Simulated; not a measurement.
# Preparing Al2O3 (R-3c) as a host crystal, part 2 of 2

Before any defect goes in: Al2O3 (R-3c) at rest, and how it screens a charge.

Plane-wave PAW DFT, PBEsol; relaxation of the host's cell and atoms; PAW set soft_1 (the session's first sound run).

So far. Step 3 (Dielectric tensors of the host): The principal values of the electronic dielectric tensor are 3.26, 3.29 and 3.29. The principal values of the static dielectric tensor are 9.66, 9.66 and 11.75.

## (4) Defect free supercell relaxed in its symmetry

This step: plane-wave PAW DFT, PBEsol; relaxation of the defect-free supercell in its symmetry; PAW set soft_1.

System of this step: Al2O3 (R-3c). The cell holds 80 atoms: 32 Al and 48 O. Its edges and angles: a = 10.278 Å, b = 10.278 Å, c = 10.278 Å, α = 55.3°, β = 55.3°, γ = 55.3°.

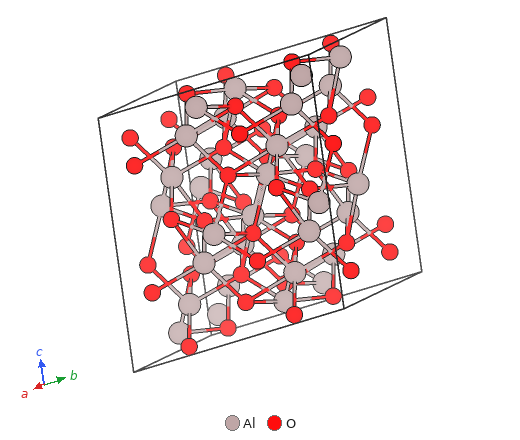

The cell of this step (aluminium light grey, oxygen red). Bonds to atoms that aren't drawn are left out.

Contents of pristine.symmetric/input.yaml:

```yaml
crystal:
  lattice:
    - [4.7733054486, 2.7558691857, 8.6752445018]
    - [-4.7733054486, 2.7558691857, 8.6752445018]
    - [0.0, -5.5117383714, 8.6752445018]
  atoms:
    - { symbol: Al, position: [0.3239765995, 0.3239765995, 0.3239765995] }
    - { symbol: Al, position: [0.4260234005, 0.4260234005, 0.4260234005] }
    - { symbol: Al, position: [0.0739765995, 0.0739765995, 0.0739765995] }
    - { symbol: Al, position: [0.1760234005, 0.1760234005, 0.1760234005] }
    - { symbol: O, position: [0.2220841464, 0.0279158536, 0.375] }
    - { symbol: O, position: [0.4720841464, 0.125, 0.2779158536] }
    - { symbol: O, position: [0.0279158536, 0.375, 0.2220841464] }
    - { symbol: O, position: [0.375, 0.2220841464, 0.0279158536] }
    - { symbol: O, position: [0.125, 0.2779158536, 0.4720841464] }
    - { symbol: O, position: [0.2779158536, 0.4720841464, 0.125] }
    - { symbol: Al, position: [0.3239765995, 0.3239765995, 0.8239765995] }
    - { symbol: Al, position: [0.4260234005, 0.4260234005, 0.9260234005] }
    - { symbol: Al, position: [0.0739765995, 0.0739765995, 0.5739765995] }
    - { symbol: Al, position: [0.1760234005, 0.1760234005, 0.6760234005] }
    - { symbol: O, position: [0.2220841464, 0.0279158536, 0.875] }
    - { symbol: O, position: [0.4720841464, 0.125, 0.7779158536] }
    - { symbol: O, position: [0.0279158536, 0.375, 0.7220841464] }
    - { symbol: O, position: [0.375, 0.2220841464, 0.5279158536] }
    - { symbol: O, position: [0.125, 0.2779158536, 0.9720841464] }
    - { symbol: O, position: [0.2779158536, 0.4720841464, 0.625] }
    - { symbol: Al, position: [0.3239765995, 0.8239765995, 0.3239765995] }
    - { symbol: Al, position: [0.4260234005, 0.9260234005, 0.4260234005] }
    - { symbol: Al, position: [0.0739765995, 0.5739765995, 0.0739765995] }
    - { symbol: Al, position: [0.1760234005, 0.6760234005, 0.1760234005] }
    - { symbol: O, position: [0.2220841464, 0.5279158536, 0.375] }
    - { symbol: O, position: [0.4720841464, 0.625, 0.2779158536] }
    - { symbol: O, position: [0.0279158536, 0.875, 0.2220841464] }
    - { symbol: O, position: [0.375, 0.7220841464, 0.0279158536] }
    - { symbol: O, position: [0.125, 0.7779158536, 0.4720841464] }
    - { symbol: O, position: [0.2779158536, 0.9720841464, 0.125] }
    - { symbol: Al, position: [0.3239765995, 0.8239765995, 0.8239765995] }
    - { symbol: Al, position: [0.4260234005, 0.9260234005, 0.9260234005] }
    - { symbol: Al, position: [0.0739765995, 0.5739765995, 0.5739765995] }
    - { symbol: Al, position: [0.1760234005, 0.6760234005, 0.6760234005] }
    - { symbol: O, position: [0.2220841464, 0.5279158536, 0.875] }
    - { symbol: O, position: [0.4720841464, 0.625, 0.7779158536] }
    - { symbol: O, position: [0.0279158536, 0.875, 0.7220841464] }
    - { symbol: O, position: [0.375, 0.7220841464, 0.5279158536] }
    - { symbol: O, position: [0.125, 0.7779158536, 0.9720841464] }
    - { symbol: O, position: [0.2779158536, 0.9720841464, 0.625] }
    - { symbol: Al, position: [0.8239765995, 0.3239765995, 0.3239765995] }
    - { symbol: Al, position: [0.9260234005, 0.4260234005, 0.4260234005] }
    - { symbol: Al, position: [0.5739765995, 0.0739765995, 0.0739765995] }
    - { symbol: Al, position: [0.6760234005, 0.1760234005, 0.1760234005] }
    - { symbol: O, position: [0.7220841464, 0.0279158536, 0.375] }
    - { symbol: O, position: [0.9720841464, 0.125, 0.2779158536] }
    - { symbol: O, position: [0.5279158536, 0.375, 0.2220841464] }
    - { symbol: O, position: [0.875, 0.2220841464, 0.0279158536] }
    - { symbol: O, position: [0.625, 0.2779158536, 0.4720841464] }
    - { symbol: O, position: [0.7779158536, 0.4720841464, 0.125] }
    - { symbol: Al, position: [0.8239765995, 0.3239765995, 0.8239765995] }
    - { symbol: Al, position: [0.9260234005, 0.4260234005, 0.9260234005] }
    - { symbol: Al, position: [0.5739765995, 0.0739765995, 0.5739765995] }
    - { symbol: Al, position: [0.6760234005, 0.1760234005, 0.6760234005] }
    - { symbol: O, position: [0.7220841464, 0.0279158536, 0.875] }
    - { symbol: O, position: [0.9720841464, 0.125, 0.7779158536] }
    - { symbol: O, position: [0.5279158536, 0.375, 0.7220841464] }
    - { symbol: O, position: [0.875, 0.2220841464, 0.5279158536] }
    - { symbol: O, position: [0.625, 0.2779158536, 0.9720841464] }
    - { symbol: O, position: [0.7779158536, 0.4720841464, 0.625] }
    - { symbol: Al, position: [0.8239765995, 0.8239765995, 0.3239765995] }
    - { symbol: Al, position: [0.9260234005, 0.9260234005, 0.4260234005] }
    - { symbol: Al, position: [0.5739765995, 0.5739765995, 0.0739765995] }
    - { symbol: Al, position: [0.6760234005, 0.6760234005, 0.1760234005] }
    - { symbol: O, position: [0.7220841464, 0.5279158536, 0.375] }
    - { symbol: O, position: [0.9720841464, 0.625, 0.2779158536] }
    - { symbol: O, position: [0.5279158536, 0.875, 0.2220841464] }
    - { symbol: O, position: [0.875, 0.7220841464, 0.0279158536] }
    - { symbol: O, position: [0.625, 0.7779158536, 0.4720841464] }
    - { symbol: O, position: [0.7779158536, 0.9720841464, 0.125] }
    - { symbol: Al, position: [0.8239765995, 0.8239765995, 0.8239765995] }
    - { symbol: Al, position: [0.9260234005, 0.9260234005, 0.9260234005] }
    - { symbol: Al, position: [0.5739765995, 0.5739765995, 0.5739765995] }
    - { symbol: Al, position: [0.6760234005, 0.6760234005, 0.6760234005] }
    - { symbol: O, position: [0.7220841464, 0.5279158536, 0.875] }
    - { symbol: O, position: [0.9720841464, 0.625, 0.7779158536] }
    - { symbol: O, position: [0.5279158536, 0.875, 0.7220841464] }
    - { symbol: O, position: [0.875, 0.7220841464, 0.5279158536] }
    - { symbol: O, position: [0.625, 0.7779158536, 0.9720841464] }
    - { symbol: O, position: [0.7779158536, 0.9720841464, 0.625] }
basis:
  ecutwfc: 420
  xc_grid: 2
hamiltonian:
  xc: pbesol
  pseudopotentials: { kind: paw, paw: { folder: soft_1 }, xc_functional: pbe }
kpoints:
  mp_grid: { grid: [1, 1, 1] }
scf:
  occupations: { method: fermi_dirac, width: 0.01 }
  max_iter: 100
  lower_state_search: "off"
output:
  forces: true
relax:
  f_tol: 0.015
  max_steps: 60
  escape_saddle: false
checkpoint:
  write: "../pristine.symmetric.run"
  compress: false
  write_wavefunctions: false
  write_every: 100000
```

Run with:

```bash
> dft run input.yaml --threads 32 --pin off --max-ram 84787MiB --backend cuda --events-out ev --progress --plain --runs-dir out --max-vram 78GiB
```

Numbers of over 12 decimals in the logs are rounded to 6 here.

Output:

```text
[...]
device memory: the entry about to start is reckoned to put 3.0 GiB on a device that reports 174.4 GiB free (of which the cap on the GPU budget leaves the run 78.0 GiB)
GPU FFT provider: cuFFT
GPU libraries: cuBLAS 13.8.1, cuFFT 12.4.0, cuSOLVER 12.3.2
GPU matrix products: emulated (plane waves: as basis.precision tells), large ones in fixed point in workspaces of 1.00 GiB
Crystal: 80 atoms, lattice volume = 684.717 Å³
Basis set: ecut = 420 eV, 13355 PW (Γ), exchange–correlation on 144×144×144 points (8 copies of the dense FFT grid, shifted against one another)
Bands: 272, of which v1, the nominal top of the filled ones, is band 192 counted from 1 (191 counted from 0)
Symmetry: 96 space group operations
[...]
k-points: 1
[...]
GPU buffer pool allocated for 373248 grid points (all kernels)
GPU transforms: local potential and band sums: pruned to the plane-wave sphere, on 72×72×72
[...]
SCF iter   1: F=—  HF=-43856.643809 eV  |Δ(HF+E_count)|=         —  Δρ=1.18e-1  dr2=9.08e1  Hψ=1155
[...]
SCF iter   7: F=-43830.696223 eV  HF=-43830.696223 eV  |Δ(HF+E_count)|=   7.15e-6  Δρ=4.47e-6  dr2=9.71e-8  Hψ=699
SCF 1 converged in 7 iterations: F = -43830.696223 eV  dr2 = 9.71e-8
[...]
relax step   1: F+E_penalty+E_count = -43830.69622342 eV  Δ(F+E_penalty+E_count) = +0.000e0 eV  max|allowed force component| = 3.414e-2 eV/Å  Δτ_max = 0.0000 Å  (7 SCF iters, dr2 threshold 5.63e-6 eV, accepted)
[...]
relax step   2: F+E_penalty+E_count = -43830.69707953 eV  Δ(F+E_penalty+E_count) = -8.561e-4 eV  max|allowed force component| = 1.643e-2 eV/Å  Δτ_max = 0.0009 Å  (4 SCF iters, accepted)
SCF iter   1: F=—  HF=-43830.695794 eV  |Δ(HF+E_count)|=         —  Δρ=9.68e-5  dr2=7.68e-5  Hψ=515
[...]
SCF iter   4: F=-43830.697384 eV  HF=-43830.697384 eV  |Δ(HF+E_count)|=   2.25e-8  Δρ=2.32e-6  dr2=2.19e-8  Hψ=661
SCF 3 converged in 4 iterations: F = -43830.697384 eV  dr2 = 2.19e-8
relax step   3: F+E_penalty+E_count = -43830.69738379 eV  Δ(F+E_penalty+E_count) = -3.043e-4 eV  max|allowed force component| = 1.061e-2 eV/Å  Δτ_max = 0.0005 Å  (4 SCF iters, accepted)
SCF converged after 4 iterations
Free energy (F): -43830.697384 eV
[...]
Internal energy: -43830.697384 eV  (E = F + TS)
E sigma→0 (E₀):  -43830.697384 eV
Fermi energy:    10.533466 eV
[...]
--- Forces (eV/Å), atoms counted from 1 ---
  atom   1  Al    -0.00000000     0.00000000    -0.01060813
  atom   2  Al     0.00000000     0.00000000     0.01060813
  atom   3  Al    -0.00000000     0.00000000    -0.01060813
  atom   4  Al     0.00000000    -0.00000000     0.01060813
  atom   5  O     -0.00341054    -0.00000000    -0.00000000
  atom   6  O     -0.00170527    -0.00295361    -0.00000000
  [... 74 more lines of this table ...]
  max |Σ_I F_I| component: 4.34e-17 eV/Å
--- Relaxed structure (3 steps of the walk, 3 accepted, 0 SCFs on fresh bases) ---
  F+E_penalty+E_count = -43830.69738379 eV   max|allowed force component| = 1.061e-2 eV/Å
  atoms:
    - { symbol: Al, position: [0.323984, 0.323984, 0.323984] }
    - { symbol: Al, position: [0.426016, 0.426016, 0.426016] }
    - { symbol: Al, position: [0.073984, 0.073984, 0.073984] }
    - { symbol: Al, position: [0.176016, 0.176016, 0.176016] }
    - { symbol: O, position: [0.221941, 0.028059, 0.375000] }
    - { symbol: O, position: [0.471941, 0.125000, 0.278059] }
  [... 74 more lines of this table ...]
```

Wall time 1.7 s (1 × NVIDIA GB200 with 32 threads of Arm Neoverse V2, shared host); peak memory 0.97 GiB.

No atom moved by 0.005 Å in the relaxation.

## (5) Defect free supercell relaxed from displaced atoms

This step: plane-wave PAW DFT, PBEsol; relaxation of the defect-free supercell from random displacements, a test of the host's stability; PAW set soft_1.

pristine.rattled/input.yaml, as its differences from pristine.symmetric/input.yaml of step 4:

```diff
@@ -102,6 +102,6 @@
   f_tol: 0.015
-  max_steps: 60
-  escape_saddle: false
+  max_steps: 120
+  random_displacement: { amplitude: 0.06, seed: 6641 }
 checkpoint:
-  write: "../pristine.symmetric.run"
+  write: "../pristine.rattled.run"
   compress: false
```

Output:

```text
[...]
Crystal: 80 atoms, lattice volume = 684.717 Å³
Basis set: ecut = 420 eV, 13355 PW (Γ), exchange–correlation on 144×144×144 points (8 copies of the dense FFT grid, shifted against one another)
Bands: 272, of which v1, the nominal top of the filled ones, is band 192 counted from 1 (191 counted from 0)
Symmetry: 1 space group operations
k-points: 1
[...]
SCF iter   1: F=—  HF=-43854.313378 eV  |Δ(HF+E_count)|=         —  Δρ=1.19e-1  dr2=9.29e1  Hψ=1154
[...]
SCF iter   2: F=—  HF=-43829.245949 eV  |Δ(HF+E_count)|=    2.51e1  Δρ=4.19e-2  dr2=6.09e0  Hψ=520
[...]
SCF iter   9: F=-43827.630871 eV  HF=-43827.630871 eV  |Δ(HF+E_count)|=   1.50e-6  Δρ=4.87e-6  dr2=9.22e-8  Hψ=692
SCF 1 converged in 9 iterations: F = -43827.630871 eV  dr2 = 9.22e-8
[...]
relax step   1: F+E_penalty+E_count = -43827.63087098 eV  Δ(F+E_penalty+E_count) = +0.000e0 eV  max|allowed force component| = 2.338e0 eV/Å  Δτ_max = 0.0000 Å  (9 SCF iters, dr2 threshold 5.63e-6 eV, accepted)
[...]
relax step   2: F+E_penalty+E_count = -43829.56522775 eV  Δ(F+E_penalty+E_count) = -1.934e0 eV  max|allowed force component| = 1.395e0 eV/Å  Δτ_max = 0.0630 Å  (5 SCF iters, dr2 threshold 1.00e-4 eV, accepted)
relax step   3: F+E_penalty+E_count = -43830.69724931 eV  Δ(F+E_penalty+E_count) = -1.132e0 eV  max|allowed force component| = 1.596e-2 eV/Å  Δτ_max = 0.0702 Å  (5 SCF iters, dr2 threshold 1.00e-4 eV, accepted)
relax step   4: F+E_penalty+E_count = -43830.69726079 eV  Δ(F+E_penalty+E_count) = -1.148e-5 eV  max|allowed force component| = 1.557e-2 eV/Å  Δτ_max = 0.0000 Å  (4 SCF iters, accepted)
[...]
SCF iter   1: F=—  HF=-43830.695835 eV  |Δ(HF+E_count)|=         —  Δρ=1.31e-4  dr2=1.09e-4  Hψ=514
[...]
SCF iter   2: F=—  HF=-43830.695816 eV  |Δ(HF+E_count)|=   1.87e-5  Δρ=6.64e-5  dr2=2.81e-5  Hψ=313
[...]
SCF iter   5: F=-43830.697492 eV  HF=-43830.697492 eV  |Δ(HF+E_count)|=   9.70e-9  Δρ=1.13e-6  dr2=6.38e-9  Hψ=674
SCF 5 converged in 5 iterations: F = -43830.697492 eV  dr2 = 6.38e-9
relax step   5: F+E_penalty+E_count = -43830.69749228 eV  Δ(F+E_penalty+E_count) = -2.315e-4 eV  max|allowed force component| = 4.346e-4 eV/Å  Δτ_max = 0.0015 Å  (5 SCF iters, accepted)
SCF converged after 5 iterations
Free energy (F): -43830.697492 eV
[...]
Internal energy: -43830.697492 eV  (E = F + TS)
E sigma→0 (E₀):  -43830.697492 eV
Fermi energy:    10.533698 eV
[...]
--- Forces (eV/Å), atoms counted from 1 ---
  atom   1  Al     0.00012165     0.00012761     0.00010847
  atom   2  Al    -0.00008760     0.00005054    -0.00038610
  atom   3  Al    -0.00013746     0.00026412    -0.00000389
  atom   4  Al    -0.00007764     0.00014497     0.00023493
  atom   5  O     -0.00002836     0.00015216    -0.00006471
  atom   6  O     -0.00006205    -0.00026890    -0.00004975
  [... 74 more lines of this table ...]
  max |Σ_I F_I| component: 1.96e-6 eV/Å
--- Relaxed structure (5 steps of the walk, 5 accepted, 0 SCFs on fresh bases) ---
  F+E_penalty+E_count = -43830.69749228 eV   max|allowed force component| = 4.346e-4 eV/Å
  atoms:
    - { symbol: Al, position: [0.323614, 0.323562, 0.324263] }
    - { symbol: Al, position: [0.425693, 0.425639, 0.426343] }
    - { symbol: Al, position: [0.073613, 0.073561, 0.074265] }
    - { symbol: Al, position: [0.175692, 0.175638, 0.176340] }
    - { symbol: O, position: [0.221584, 0.027668, 0.375303] }
    - { symbol: O, position: [0.471586, 0.124600, 0.278368] }
  [... 74 more lines of this table ...]
```

It took 2.7 s on 1 × NVIDIA GB200 with 32 threads; peak memory 0.98 GiB.

The steps of the relaxation:

```
step  energy less that of the first step (eV)  largest force component (eV/Å)
   1                                   0.0000                          2.3380
   2                                  -1.9344                          1.3954
   3                                  -3.0664                          0.0160
   4                                  -3.0664                          0.0156
   5                                  -3.0666                          0.0004
```

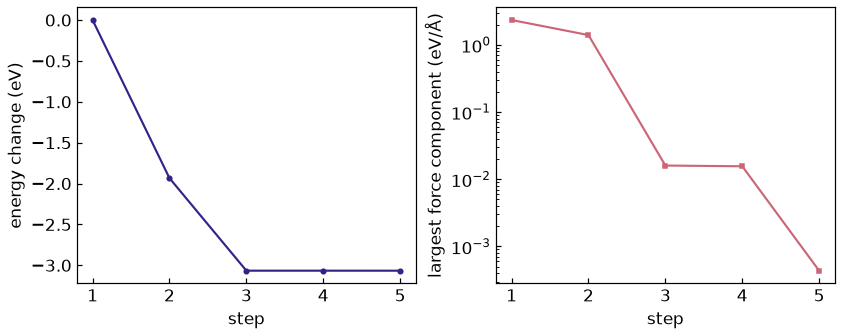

Energy and largest force along the relaxation.

The relaxation ends 38 meV an atom lower than the displaced start, with a largest force component of 4.4e-4 eV/Å.

## (6) Host on a dense mesh

This step: plane-wave PAW DFT, PBEsol; single point of the defect-free host, a test of the k-point sampling; PAW set soft_1.

System of this step: Al2O3 (R-3c). It takes space group R-3c (No. 167, trigonal). Conventional cell: a = 4.773 Å, b = 4.773 Å, c = 13.013 Å, α = 90.00°, β = 90.00°, γ = 120.00°. Nearest to Al lie 6 O at 1.86 to 1.97 Å. Nearest to O lie 4 Al at 1.86 to 1.97 Å. Farther neighbours and most contacts between anions are not listed.

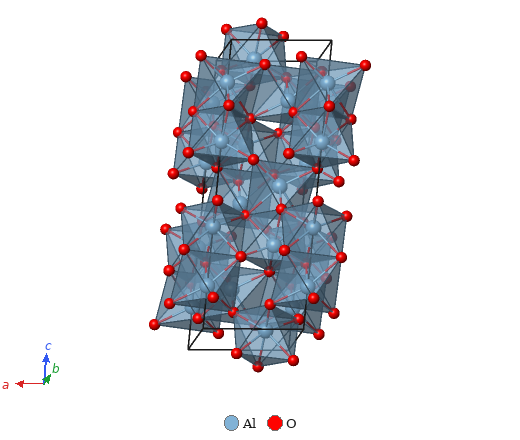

The cell of this step (aluminium light blue, oxygen red). Some periodic images of atoms are drawn too.

Contents of dense/input.yaml:

```yaml
crystal:
  lattice:
    - [2.3866527243, 1.3779345928, 4.3376222509]
    - [-2.3866527243, 1.3779345928, 4.3376222509]
    - [0.0, -2.7558691857, 4.3376222509]
  atoms:
    - { symbol: Al, position: [0.647953199, 0.647953199, 0.647953199] }
    - { symbol: Al, position: [0.852046801, 0.852046801, 0.852046801] }
    - { symbol: Al, position: [0.147953199, 0.147953199, 0.147953199] }
    - { symbol: Al, position: [0.352046801, 0.352046801, 0.352046801] }
    - { symbol: O, position: [0.4441682928, 0.0558317072, 0.75] }
    - { symbol: O, position: [0.9441682928, 0.25, 0.5558317072] }
    - { symbol: O, position: [0.0558317072, 0.75, 0.4441682928] }
    - { symbol: O, position: [0.75, 0.4441682928, 0.0558317072] }
    - { symbol: O, position: [0.25, 0.5558317072, 0.9441682928] }
    - { symbol: O, position: [0.5558317072, 0.9441682928, 0.25] }
basis:
  ecutwfc: 420
  xc_grid: 2
hamiltonian:
  xc: pbesol
  pseudopotentials: { kind: paw, paw: { folder: soft_1 }, xc_functional: pbe }
kpoints:
  mp_grid: { grid: [7, 7, 7] }
scf:
  occupations: { method: fermi_dirac, width: 0.01 }
  max_iter: 100
  lower_state_search: "off"
checkpoint:
  write: "../dense.run"
  compress: false
  write_wavefunctions: false
  write_every: 100000
```

Output:

```text
[...]
GPU FFT provider: cuFFT
GPU libraries: cuBLAS 13.8.1, cuFFT 12.4.0, cuSOLVER 12.3.2
[...]
Crystal: 10 atoms, lattice volume = 85.590 Å³
Basis set: ecut = 420 eV, 1653 PW (Γ), exchange–correlation on 72×72×72 points (8 copies of the dense FFT grid, shifted against one another)
Bands: 34, of which v1, the nominal top of the filled ones, is band 24 counted from 1 (23 counted from 0)
Symmetry: 12 space group operations
[...]
k-points: 44 of 343
[...]
GPU buffer pool allocated for 46656 grid points (all kernels)
[...]
SCF iter   1: F=—  HF=-5482.115043 eV  |Δ(HF+E_count)|=         —  Δρ=1.18e-1  dr2=1.13e1  Hψ=7608
[...]
SCF iter   7: F=-5478.895609 eV  HF=-5478.895609 eV  |Δ(HF+E_count)|=   7.88e-7  Δρ=4.51e-6  dr2=1.26e-8  Hψ=3358
SCF 1 converged in 7 iterations: F = -5478.895609 eV  dr2 = 1.26e-8
[...]
SCF converged after 7 iterations
Free energy (F): -5478.895609 eV
[...]
Internal energy: -5478.895609 eV  (E = F + TS)
E sigma→0 (E₀):  -5478.895609 eV
Fermi energy:    10.526877 eV
[...]
```

The job ended after 1.5 s (1 × NVIDIA GB200 with 32 threads; peak memory 0.9 GiB; 2.6 s of CPU time).

## (7) Defect free supercell at the zone centre

System of this step: Al2O3 (R-3c). The cell holds 80 atoms: 32 Al and 48 O. Its edges and angles: a = 10.278 Å, b = 10.278 Å, c = 10.278 Å, α = 55.3°, β = 55.3°, γ = 55.3°.

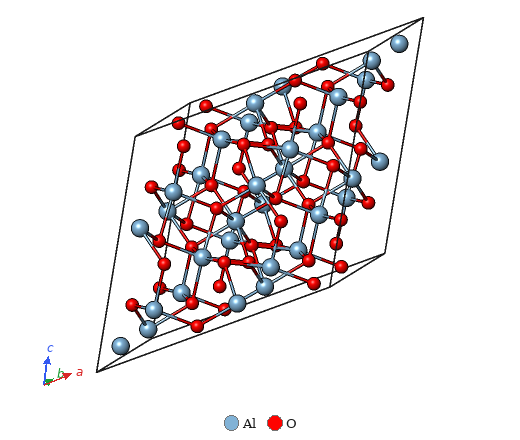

The cell of this step (aluminium light blue, oxygen red). Bonds to atoms that aren't drawn are left out.

pristine.sampling_gamma/input.yaml, as its differences from pristine.rattled/input.yaml of step 5:

```diff
@@ -98,10 +98,4 @@
   lower_state_search: "off"
-output:
-  forces: true
-relax:
-  f_tol: 0.015
-  max_steps: 120
-  random_displacement: { amplitude: 0.06, seed: 6641 }
 checkpoint:
-  write: "../pristine.rattled.run"
+  write: "../pristine.sampling_gamma.run"
   compress: false
```

Output:

```text
[...]
GPU FFT provider: cuFFT
GPU libraries: cuBLAS 13.8.1, cuFFT 12.4.0, cuSOLVER 12.3.2
[...]
Crystal: 80 atoms, lattice volume = 684.717 Å³
Basis set: ecut = 420 eV, 13355 PW (Γ), exchange–correlation on 144×144×144 points (8 copies of the dense FFT grid, shifted against one another)
Bands: 272, of which v1, the nominal top of the filled ones, is band 192 counted from 1 (191 counted from 0)
Symmetry: 96 space group operations
[...]
k-points: 1
[...]
GPU buffer pool allocated for 373248 grid points (all kernels)
[...]
SCF iter   1: F=—  HF=-43856.643812 eV  |Δ(HF+E_count)|=         —  Δρ=1.18e-1  dr2=9.08e1  Hψ=1155
[...]
SCF iter   8: F=-43830.696223 eV  HF=-43830.696223 eV  |Δ(HF+E_count)|=   3.50e-8  Δρ=5.10e-7  dr2=1.28e-9  Hψ=494
SCF 1 converged in 8 iterations: F = -43830.696223 eV  dr2 = 1.28e-9
[...]
SCF converged after 8 iterations
Free energy (F): -43830.696223 eV
[...]
Internal energy: -43830.696223 eV  (E = F + TS)
E sigma→0 (E₀):  -43830.696223 eV
Fermi energy:    10.530725 eV
[...]
```

The job ended after 1.3 s (1 × NVIDIA GB200 with 32 threads; peak memory 0.93 GiB; 2.5 s of CPU time).

## (8) Results

```yaml
primitive_cell_vectors_lengths: 5.139, 5.139, 5.139 Å
electronic_dielectric_constant: principal values (3.26, 3.29, 3.29)
static_dielectric_constant: principal values (9.66, 9.66, 11.75)
gap_on_the_k_mesh_of_the_response_run_pbesol: 6.04 eV
supercell_relaxed_in_its_symmetry_less_the_displaced_and_relaxed_one: 0.000 eV
energy_an_atom_at_the_zone_centre_alone_less_that_on_the_dense_mesh: 0.006 eV
```

What this shows: Step 5: The energy fell by 3.067 eV from the randomly displaced start; the atoms end within 0.005 Å of the sites as typed, once the mean shift is taken out. The displaced cell ends within 0.01 eV of the symmetric one relaxed in its symmetry, so no lower structure shows in this supercell. The k-mesh can miss the band edges, so this gap is an upper bound at this level. All at zero temperature.

[Logs are printed without paths, hosts, clocks, repeated set-up lines and the standing remarks that a program may print on its own settings, such as how far it seeks lower states.]

[Hosts, paths, dates, database ids (printed as entryN), source tags and the programs' standing remarks are cut or masked in the printed files.]

[Runs of the host that timed out are not shown.]

[For some hosts the program warned that the k-mesh of the response run may be too coarse for force constants and the static dielectric constant; such warnings are not always shown.]
